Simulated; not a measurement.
# Cs2NaSbCl6: bonding charge in real space

Aim: see in Cs2NaSbCl6 how the density differs from that of free atoms, which states sit where, how compression changes the bonding charge, how the functional moves the density and where a hole goes. The geometry is as listed and is not relaxed.

Computed with an electronic-structure code (DFT PBE, scalar-relativistic, plane waves, PAW, unless a step's input says otherwise).

## Step 1: The system as given

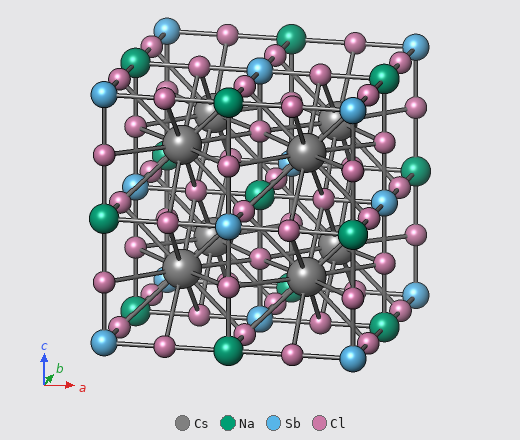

Start, viewed slightly off an axis; caesium grey, sodium teal, antimony blue, chlorine pink. Atoms on the faces are drawn again on the opposite ones. The cell drawn here is the conventional one.

Structure file:

```
CELL_PARAMETERS angstrom
0.00000 5.47986 5.47986
5.47986 0.00000 5.47986
5.47986 5.47986 0.00000
ATOMIC_POSITIONS crystal
Cs 0.75000 0.75000 0.75000
Cs 0.25000 0.25000 0.25000
Na 0.50000 0.50000 0.50000
Sb 0.00000 0.00000 0.00000
Cl 0.75654 0.24346 0.24346
Cl 0.24346 0.24346 0.75654
Cl 0.24346 0.75654 0.75654
Cl 0.24346 0.75654 0.24346
Cl 0.75654 0.24346 0.75654
Cl 0.75654 0.75654 0.24346
```

The structure comes from the Materials Project (structure only).

## Step 2: The base run

File input.yaml:

```yaml
crystal:
  lattice:
    - [0.0, 5.479864, 5.479864]
    - [5.479864, 0.0, 5.479864]
    - [5.479864, 5.479864, 0.0]
  atoms:
    - { symbol: Cs, position: [0.75, 0.75, 0.75] }
    - { symbol: Cs, position: [0.25, 0.25, 0.25] }
    - { symbol: Na, position: [0.5, 0.5, 0.5] }
    - { symbol: Sb, position: [0.0, 0.0, 0.0] }
    - { symbol: Cl, position: [0.756538, 0.243462, 0.243462] }
    - { symbol: Cl, position: [0.243462, 0.243462, 0.756538] }
    - { symbol: Cl, position: [0.243462, 0.756538, 0.756538] }
    - { symbol: Cl, position: [0.243462, 0.756538, 0.243462] }
    - { symbol: Cl, position: [0.756538, 0.243462, 0.756538] }
    - { symbol: Cl, position: [0.756538, 0.756538, 0.243462] }
basis:
  ecutwfc: 420
  fft_grid_basis: typed
kpoints:
  mp_grid: { grid: [4, 4, 4] }
hamiltonian:
  xc: pbe
scf:
  occupations: { method: gaussian, width: 0.05 }
output:
  forces: true
  stress: true
  eigenvalues: true
  bader: true
  write_density: true
  volumetric_format: npy
  elf: true
```

Started as:

```sh
$ dft run input.yaml --threads 2 --pin off --max-ram 4096MiB --backend cpu --events-out ev --progress --plain --runs-dir out
```

The log of the run (excerpt; [...] marks lines left out):

```text
Warning: RAYON_NUM_THREADS=2 ignored (pool sized by the plan → 2); use --threads N
[...]
Pseudopotentials: kind: paw
Pseudopotential: Cs, paw, valence charge 9, recommended cutoff 420 eV (normal), Cs.paw
Pseudopotential: Na, paw, valence charge 9, recommended cutoff 420 eV (normal), Na.paw
Pseudopotential: Sb, paw, valence charge 15, recommended cutoff 420 eV (normal), Sb.paw
Pseudopotential: Cl, paw, valence charge 7, recommended cutoff 420 eV (normal), Cl.paw
Functional definition: PBE
[...]
Crystal: 10 atoms, lattice volume = 329.109 Å³
Basis set: ecut = 420 eV, 6375 PW (Γ), exchange–correlation on 108×108×108 points (8 copies of the dense FFT grid, shifted against one another)
Bands: 52, of which v1, the nominal top of the filled ones, is band 42 counted from 1 (41 counted from 0)
Symmetry: 48 space group operations
Space group: Fm-3m (ITA 225), of the structure as read, at distance tolerance 6.9e-5 Å
k-points: 8 of 64
[...]
SCF iter   1: F=—  HF=-25805.139766 eV  |F-HF|=—  |Δ(HF+E_count)|=         —  Δρ=4.50e-4  dr2=3.70e-4  ethr=1.77e-3  ⟨swp⟩=13.0  Hψ=2233  notcnv=0  defer=6
[...]
SCF iter   6: F=-25805.137377 eV  HF=-25805.137377 eV  |F-HF|=9.93e-10  |Δ(HF+E_count)|=   5.57e-8  Δρ=2.51e-6  dr2=1.27e-8  ethr=1.19e-10  ⟨swp⟩=15.0  Hψ=2069  notcnv=0
[...]
SCF converged after 6 iterations
Free energy (F): -25805.137377 eV
[...]
E sigma→0 (E₀):  -25805.137377 eV
Fermi energy:    4.064003 eV
[...]
--- Forces (eV/Å), atoms counted from 1 ---
  atom   1  Cs    -0.00000000    -0.00000000     0.00000000
  atom   2  Cs    -0.00000000     0.00000000    -0.00000000
  atom   3  Na     0.00000000    -0.00000000     0.00000000
  atom   4  Sb     0.00000000    -0.00000000     0.00000000
  atom   5  Cl     0.02978850    -0.00000000     0.00000000
  atom   6  Cl    -0.00000000     0.00000000     0.02978850
  atom   7  Cl    -0.02978850     0.00000000    -0.00000000
  atom   8  Cl    -0.00000000     0.02978850     0.00000000
[...]
--- Stress (GPa, compression-positive) ---
        0.057916      -0.000000       0.000000
       -0.000000       0.057916      -0.000000
        0.000000      -0.000000       0.057916
  P = ⅓ Tr σ = 0.0579 GPa (0.579 kbar)
--- Band table (eV; the first three rows and the last of 8) ---
[...]
--- Bader charges: 10 sites ---
  site symbol  charge [e]  shift [e]
     0     Cs      0.8865     0.0000
     1     Cs      0.8865     0.0000
     2     Na      0.8746     0.0002
     3     Sb      1.6354     0.0007
     4     Cl     -0.7138     0.0002
     5     Cl     -0.7138     0.0002
     6     Cl     -0.7138     0.0002
     7     Cl     -0.7138     0.0002
     8     Cl     -0.7138     0.0002
     9     Cl     -0.7138     0.0002
  estimated error of the sums over rays = 7.7e-5 e
```

Wall time 32 s (2 threads of Arm Neoverse V1, shared host); peak memory 0.65 GiB.

## Step 3: The fields of the base run

Axes a, b and c in the maps are those of this run's conventional cell (a, b, c = 10.960, 10.960, 10.960 Å).

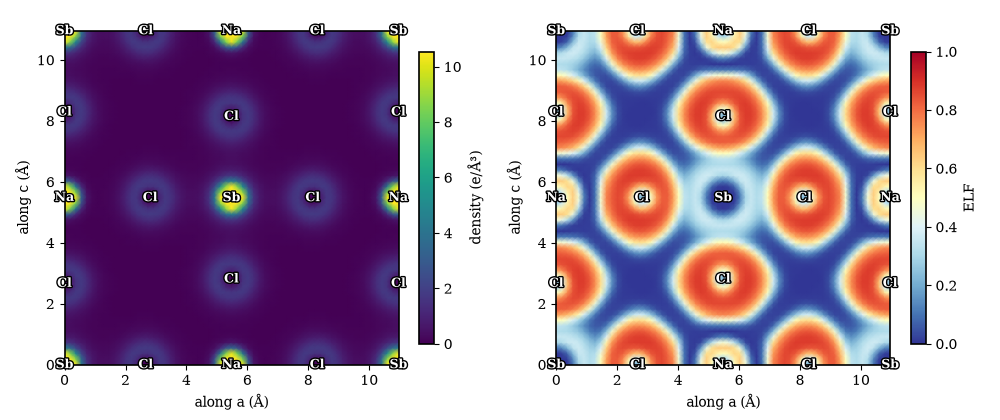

Density (left) and ELF (right) in a lattice plane of the grid's cell (edges 10.96 and 10.96 Å, at 0.000 of the third edge), which holds Na and Sb and Cl. Only atoms in the plane are labelled; the density scale stops at 10.54 e/Å³. Both are smooth fields of the valence electrons: close to the nuclei they are not physical.

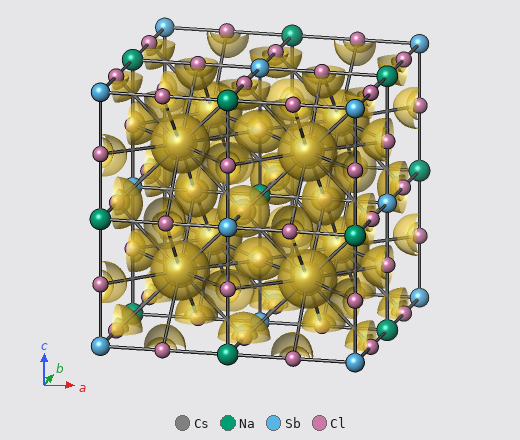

Surface of ELF = 0.83, drawn in one cell.

Maxima of ELF outside the ion cores: 0.89 in the shell around Cl, 0.8 Å from Cl.

The reference for the deformation density is the superposition of neutral spherical atoms (taken from a run stopped after its first cycle, not shown).

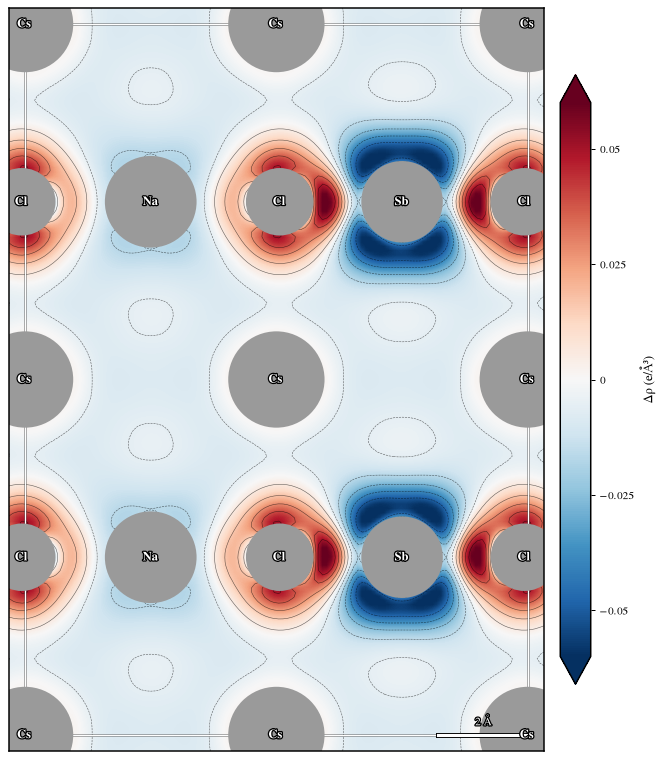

Bonding charge density, ρ(crystal) − Σ ρ(neutral atoms): a map on the (110) plane of the conventional cell, with grey discs over the atomic cores.

Describe the bonding charge.

Cl–Sb (2.67 Å): Δρ is +0.03 e/Å³ at the midpoint. Cl–Na (2.81 Å): Δρ is +0.006 e/Å³ at the midpoint, so little bond charge builds up halfway. Cl–Cs (3.88 Å): Δρ is about zero at the midpoint, with little build-up between the atoms. Outside the cores the largest gain is 0.06 e/Å³, 1.0 Å from a Cl nucleus, and the largest loss 0.06 e/Å³, 1.1 Å from an Sb nucleus. In all about 0.18 e an atom is rearranged against the free atoms. Bader charges: Cs +0.89, Na +0.88, Sb +1.64 and Cl −0.71 e.

Does the calculation give a gap?

It is gapped, with a Kohn–Sham gap of 3.1 eV on the k-point mesh.

## Step 4: Densities by energy window

The windows are set from the levels of the base run, in eV from its Fermi level.

Edit input.yaml of step 2 so:

```diff
@@ -25,9 +25,27 @@
   occupations: { method: gaussian, width: 0.05 }
+  n_extra_bands: 10
 output:
   forces: true
-  stress: true
+  stress: false
   eigenvalues: true
-  bader: true
-  write_density: true
+  bader: false
+  write_density: false
   volumetric_format: npy
-  elf: true
+  band_densities:
+    - { e_range: [-2.13, -1.52] }
+    - { e_range: [1.52, 2.13] }
+    - { e_range: [1.5, 2.53] }
+    - { e_range: [-4.15, -1.5] }
+    - { e_range: [-5.52, -4.96] }
+    - { e_range: [-8.42, -8.23] }
+  dos:
+    e_range: [-30, 8]
+    de: 0.02
+    method: { smearing: { sigma: 0.03, scheme: gaussian } }
+    projected: { site_lists: { Cl: [Cl], Cs: [Cs], Na: [Na], Sb: [Sb] } }
+checkpoint:
+  read: start.run
+  write: ck
+  compress: false
+  write_wavefunctions: false
+  write_every: 100000
```

Started as:

```sh
$ dft run input.yaml --threads 2 --pin off --max-ram 4096MiB --backend cpu --events-out ev --progress --plain --runs-dir out
```

The log of the run (excerpt; [...] marks lines left out):

```text
Warning: RAYON_NUM_THREADS=2 ignored (pool sized by the plan → 2); use --threads N
scf.n_extra_bands = 10 over 42 filled bands (N_el = 84.0): the run solves 52 bands
[...]
[... 6 set-up lines as earlier in the session ...]
[...]
Crystal: 10 atoms, lattice volume = 329.109 Å³
Basis set: ecut = 420 eV, 6375 PW (Γ), exchange–correlation on 108×108×108 points (8 copies of the dense FFT grid, shifted against one another)
Bands: 52, of which v1, the nominal top of the filled ones, is band 42 counted from 1 (41 counted from 0)
[... 1 set-up line as earlier in the session ...]
[...]
  atom   3  Na     0.00000000    -0.00000000     0.00000000
  atom   4  Sb     0.00000000    -0.00000000     0.00000000
  atom   5  Cl     0.02979232     0.00000000    -0.00000000
  atom   6  Cl    -0.00000000     0.00000000     0.02979232
  atom   7  Cl    -0.02979232     0.00000000     0.00000000
  atom   8  Cl     0.00000000     0.02979232     0.00000000
[...]
--- Band table (eV; the first three rows and the last of 8) ---
[...]
--- Band densities, each state counted as filled ---
  window                                       electrons  max residual (eV)  cut levels
  e_range: [-2.13, -1.52]                       1.968750             1.5e-6           0
  e_range: [1.52, 2.13]                         2.156250             1.6e-4           0
  e_range: [1.5, 2.53]                          6.000000             1.6e-4           0
  e_range: [-4.15, -1.5]                       30.000000             1.8e-6           0
  e_range: [-5.52, -4.96]                       6.000000             1.2e-6           0
  e_range: [-8.42, -8.23]                      12.000000             3.8e-7           0
```

It took 7.1 s on 2 threads of Arm Neoverse V1, shared host; peak memory 0.65 GiB.

| window (eV from the valence-band maximum) | what it holds | electrons a cell | main Löwdin character |
| --- | --- | --- | --- |
| −6.89 to −6.70 eV | a separate group of bands | 12.00 | Cs 5p (over 95 %) |
| −4.0 to −3.4 eV | a separate group of bands | 6.00 | Cl 3p (70 %) and Sb 5p (25 %) |
| −2.6 to 0.0 eV | the whole upper valence band | 30.00 | Cl 3p (over 95 %) |
| −0.6 to 0.0 eV | the top of the valence band | 1.97 | Cl 3p (75 %) and Sb 5s (20 %) |
| +3.0 to +4.1 eV | a separate group of bands | 6.00 | Sb 5p (65 %) and Cl 3p (25 %) |
| +3.0 to +3.7 eV | the bottom of the conduction band | 2.16 | Sb 5p (65 %), Cl 3p (20 %) and Na 3s (10 %) |

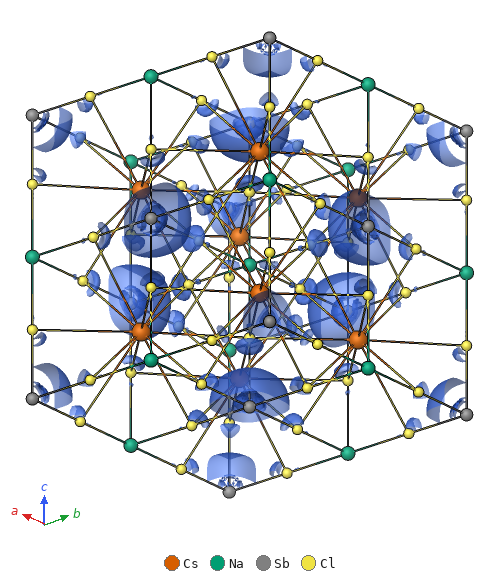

Density of the Kohn–Sham states from +3.0 to +3.7 eV about the valence-band maximum (the bottom of the conduction band), scaled to one electron a cell: blue surface at 0.02 1/Å³, in the conventional cell seen at an oblique angle.

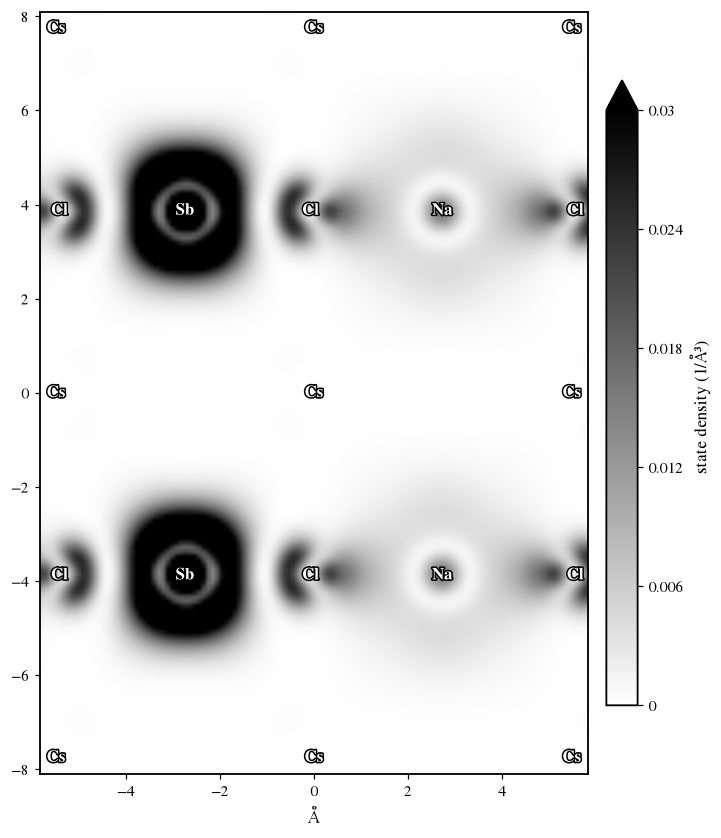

Also shown: a map on the (011) plane of the conventional cell.

Describe these states.

- Löwdin projections on the PAW files' atomic orbitals give Sb 5p (65 %), Cl 3p (20 %) and Na 3s (10 %).
- In space (atomic cells sized by Bader volumes) the density divides as Cl about 60 %, Sb about 35 %, Na little and Cs little. The two measures cut space differently, so they differ for states that reach between the atoms.

(Continued in part 2 of 2.)
